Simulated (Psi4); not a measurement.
# [H2]+ (SMILES [H][H+]) at UCAM-B3LYP/6-311G(2df,2pd) (density fitting)

Aim: the electrostatic solvation energy at fixed shape (ddPCM, toluene) of [H2]+ at UCAM-B3LYP/6-311G(2df,2pd) (density fitting), from 2 runs. 

The calculation is run with Psi4 1.11.

11 further runs of the same task are left out: 5 that didn't finish, 6 set aside as unsound or not needed.

**What is known from experiment.**

Rovibrational levels of free $\mathrm{H_2^+}$ near dissociation

Q: What was measured, and how?
A: Level positions of the gas-phase cation were measured by pulsed-field-ionization zero-kinetic-energy photoelectron spectroscopy of $\mathrm{H_2}$ in a supersonic beam [1, 2]. Three-photon excitation through intermediate states stretched the molecule stepwise and selected its para or ortho form [2].

Q: How are some of the levels near threshold spaced?
A: In the ground state $X^+\,{}^2\Sigma_g^+$, labelled $(v,N)$, para $(18,2)$ lies $4.349 \pm 0.027\ \mathrm{cm^{-1}}$ above $(17,6)$ [1]. Ortho $(18,1)$ and $(16,9)$ lie $14.56 \pm 0.04$ and $6.39 \pm 0.06\ \mathrm{cm^{-1}}$ below $(18,3)$ [1]. Uncertainties are one standard deviation [1].

Q: Were quasi-bound levels seen?
A: Yes. $(18,4)$ lies $20.41 \pm 0.04\ \mathrm{cm^{-1}}$ above $(17,6)$, and $(17,7)$ lies $17.11 \pm 0.06\ \mathrm{cm^{-1}}$ above $(18,3)$ [1].

Q: How strongly are the bound levels held?
A: Relative to $\mathrm{H^+ + H}(1s)$, the rotationless levels $v=15$, 16, 17 and 18 are bound by $848.74 \pm 0.03$, $431.880 \pm 0.027$, $155.59 \pm 0.03$ and $24.03 \pm 0.11\ \mathrm{cm^{-1}}$ [2]. Much deeper, $(2,1)$ is bound by $17072.15 \pm 0.05\ \mathrm{cm^{-1}}$ [2]. The excited state $A^+\,{}^2\Sigma_u^+$ is only just bound, by $3.42 \pm 0.03\ \mathrm{cm^{-1}}$ in $(0,0)$ and $2.49 \pm 0.04\ \mathrm{cm^{-1}}$ in $(0,1)$ [2].

Q: What should a calculation be compared with?
A: The intervals are the cleaner test, because the near-threshold binding energies rest on a calculated binding energy for the reference level. The rotationless spacings from $v=15$ to 18 are $416.86$, $276.29$ and $131.56\ \mathrm{cm^{-1}}$, from differences of the values in [2]. They call for computed rovibrational levels, not a well depth or harmonic frequency, and at this precision adiabatic and nonadiabatic corrections matter.

Sources

[1] "Observation and calculation of the quasi-bound rovibrational levels of the electronic ground state of H$_2^+$" (2017, arXiv:1701.03603)
[2] "Structure and dynamics of H$_2^+$ near the dissociation threshold: a combined experimental and computational investigation" (2016, arXiv:1606.05322)

The runs below aren't set against these values.

### Step 1. Starting point

The species is [H2]+ (2 atoms), meant as a doublet with charge +1. As SMILES, `[H][H+]`. Geometry: relaxed at GFN2-xTB.

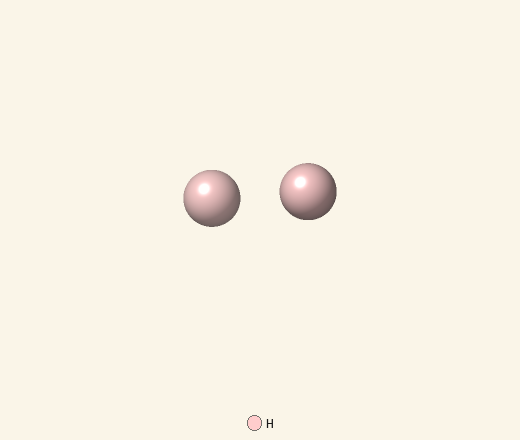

The structure, seen from a chosen angle (hydrogen pink).

### Step 2. The energy at UCAM-B3LYP/6-311G(2df,2pd) (density fitting)

job.dat

```
memory 1600 mb

molecule mol {
  1 2
  H      0.000000     0.000000     0.000000
  H      0.000000     0.000000     1.026910
  symmetry c1
  no_reorient
  no_com
}

set basis 6-311G(2df,2pd)
set reference uks

energy_value, wavefunction = energy('cam-b3lyp', return_wfn=True)
```

Command:

```console
$ psi4 -n 1 job.dat job.out
```

job.out, cut to the lines that bear on the results:

```text
[...]
  Running in c1 symmetry.
[...]
  Nuclear repulsion =    0.515310212842411
[...]
  Multiplicity = 2
[...]
  Nalpha       = 1
  Nbeta        = 0
[...]
    Number of basis functions: 28
[...]
   @DF-UKS iter   1:    -0.58146741996893    3.38259e-01   4.93852e-03 ADIIS/DIIS
[...]
   @DF-UKS iter   4:    -0.60366793200911   -1.37929e-07   4.70423e-07 DIIS
[...]
   @S^2 Observed:                7.500000000E-01
[...]
    Orbital Energies [Eh]
    ---------------------
    Alpha Occupied:
       1A     -0.994403
    Alpha Virtual:
       2A     -0.354099     3A     -0.055972     4A      0.080024
       5A      0.102928     6A      0.102928     7A      0.443004
       8A      0.514182     9A      0.514182    10A      0.925472
      11A      1.744080    12A      1.897927    13A      2.331872
      14A      2.331872    15A      2.344949    16A      2.344949
      17A      2.666939    18A      2.925783    19A      2.925783
      20A      3.246027    21A      3.272269    22A      3.272269
      23A      3.320271    24A      3.320271    25A      3.936341
[...]
  @DF-UKS Final Energy:    -0.60366793200911
   => Energetics <=
    Nuclear Repulsion Energy =              0.5153102128424107
    One-Electron Energy =                  -1.1167345534954003
    Two-Electron Energy =                   0.1968357117677460
    DFT Exchange-Correlation Energy =      -0.1990793031238667
    Empirical Dispersion Energy =           0.0000000000000000
    VV10 Nonlocal Energy =                  0.0000000000000000
    Total Energy =                         -0.6036679320091103
[...]
 Multipole Moments:
 ------------------------------------------------------------------------------------
     Multipole            Electronic (a.u.)      Nuclear  (a.u.)        Total (a.u.)
 ------------------------------------------------------------------------------------
 L = 1.  Multiply by 2.5417464519 to convert [e a0] to [Debye]
 Dipole X            :         -0.0000000            0.0000000           -0.0000000
 Dipole Y            :         -0.0000000            0.0000000           -0.0000000
 Dipole Z            :         -0.9702893            1.9405787            0.9702893
 Magnitude           :                                                    0.9702893
[...]
```

It took 2.3 s on 1 thread of AMD EPYC 7B13 (Zen 3), shared host; peak memory 0.23 GiB.

### Step 3. A single-point energy at UCAM-B3LYP/6-311G(2df,2pd) (density fitting, ddPCM toluene)

h2.json

```json
{
  "schema_name": "qcschema_input",
  "schema_version": 1,
  "molecule": {
    "schema_name": "qcschema_molecule",
    "schema_version": 2,
    "symbols": ["H", "H"],
    "geometry": [0.0, 0.0, 0.0, 0.0, 0.0, 1.94057865],
    "molecular_charge": 1,
    "molecular_multiplicity": 2,
    "fix_symmetry": "c1",
    "fix_com": true,
    "fix_orientation": true
  },
  "driver": "energy",
  "model": {
    "method": "cam-b3lyp",
    "basis": "6-311G(2df,2pd)"
  },
  "keywords": {
    "reference": "uks",
    "ddx": true,
    "ddx_model": "pcm",
    "ddx_solvent": "toluene",
    "ddx_radii_set": "uff"
  }
}
```

Command:

```console
$ psi4 --qcschema h2.json -n 1 --memory 1600MB
```

stdout, cut to the lines that bear on the results:

```text
[...]
  Running in c1 symmetry.
[...]
  Nuclear repulsion =    0.515310214301286
[...]
  Multiplicity = 2
[...]
  Nalpha       = 1
  Nbeta        = 0
[...]
    Number of basis functions: 28
[...]
   @DF-UKS iter   1:    -0.66610939292401    2.53680e-01   4.89801e-03 ADIIS/DIIS
[...]
   @DF-UKS iter   4:    -0.68796371261285   -1.49913e-07   4.40619e-07 DIIS
[...]
   @S^2 Observed:                7.500000000E-01
[...]
    Orbital Energies [Eh]
    ---------------------
    Alpha Occupied:
       1A     -0.825330
    Alpha Virtual:
       2A     -0.187761     3A      0.107341     4A      0.237490
       5A      0.272435     6A      0.272435     7A      0.609786
       8A      0.682463     9A      0.682463    10A      1.090509
      11A      1.911969    12A      2.065644    13A      2.500455
      14A      2.501965    15A      2.513721    16A      2.513721
      17A      2.834990    18A      3.093650    19A      3.095908
      20A      3.412678    21A      3.441062    22A      3.441062
      23A      3.488817    24A      3.488817    25A      4.104764
[...]
  @DF-UKS Final Energy:    -0.68796371261285
   => Energetics <=
    Nuclear Repulsion Energy =              0.5153102143012859
    One-Electron Energy =                  -1.1166829815832040
    Two-Electron Energy =                   0.1966485714096146
    DFT Exchange-Correlation Energy =      -0.1989419750655131
    Empirical Dispersion Energy =           0.0000000000000000
    VV10 Nonlocal Energy =                  0.0000000000000000
    DD Solvation Energy =                 -0.0842975416750359
    Total Energy =                         -0.6879637126128525
[...]
 Multipole Moments:
 ------------------------------------------------------------------------------------
     Multipole            Electronic (a.u.)      Nuclear  (a.u.)        Total (a.u.)
 ------------------------------------------------------------------------------------
 L = 1.  Multiply by 2.5417464519 to convert [e a0] to [Debye]
 Dipole X            :          0.0000000            0.0000000            0.0000000
 Dipole Y            :          0.0000000            0.0000000            0.0000000
 Dipole Z            :         -0.9702893            1.9405786            0.9702893
 Magnitude           :                                                    0.9702893
[...]
```

The result, in JSON:

```text
{
 "driver": "energy",
 "model": {
  "method": "cam-b3lyp",
  "basis": "6-311G(2df,2pd)"
 },
 "success": true,
 "return_result": -0.6879637126128525,
 "properties": {
  "calcinfo_nbasis": 28,
  "calcinfo_nmo": 28,
  "calcinfo_nalpha": 1,
  "calcinfo_nbeta": 0,
  "calcinfo_natom": 2,
  "nuclear_repulsion_energy": 0.5153102143012859,
  "return_energy": -0.6879637126128525,
  "scf_one_electron_energy": -1.116682981583204,
  "scf_two_electron_energy": 0.19664857140961461,
  "scf_xc_energy": -0.19894197506551312,
  "scf_dipole_moment": [3.094737400366825e-16, 1.9230187114545152e-16, 0.9702893249998764],
  "scf_total_energy": -0.6879637126128525,
  "scf_iterations": 4
 }
}
```

Run time: 2.6 s. Hardware: 1 thread of AMD EPYC 7B13 (Zen 3), shared host; peak memory 0.23 GiB.

### Step 4. Results

At UCAM-B3LYP/6-311G(2df,2pd) (density fitting):

| quantity | value |
| --- | --- |
| gas phase: total energy | -0.60367 Eh |
| gas phase: HOMO energy (highest over α and β) | -27.06 eV |
| gas phase: ⟨S²⟩ | 0.750 |
| ddPCM, toluene: total energy | -0.68796 Eh |
| ddPCM, toluene: HOMO energy (highest over α and β) | -22.46 eV |
| ddPCM, toluene: solvent term in the energy | -221.3 kJ/mol |
| ddPCM, toluene: ⟨S²⟩ | 0.750 |
| energy change from gas to solvent at fixed shape | -2.294 eV |

In words: The solvent model (ddPCM, toluene) lowers the energy by 2.29 eV (−221 kJ/mol) at the same shape. It holds the electrostatic part alone, without cavity or dispersion terms.
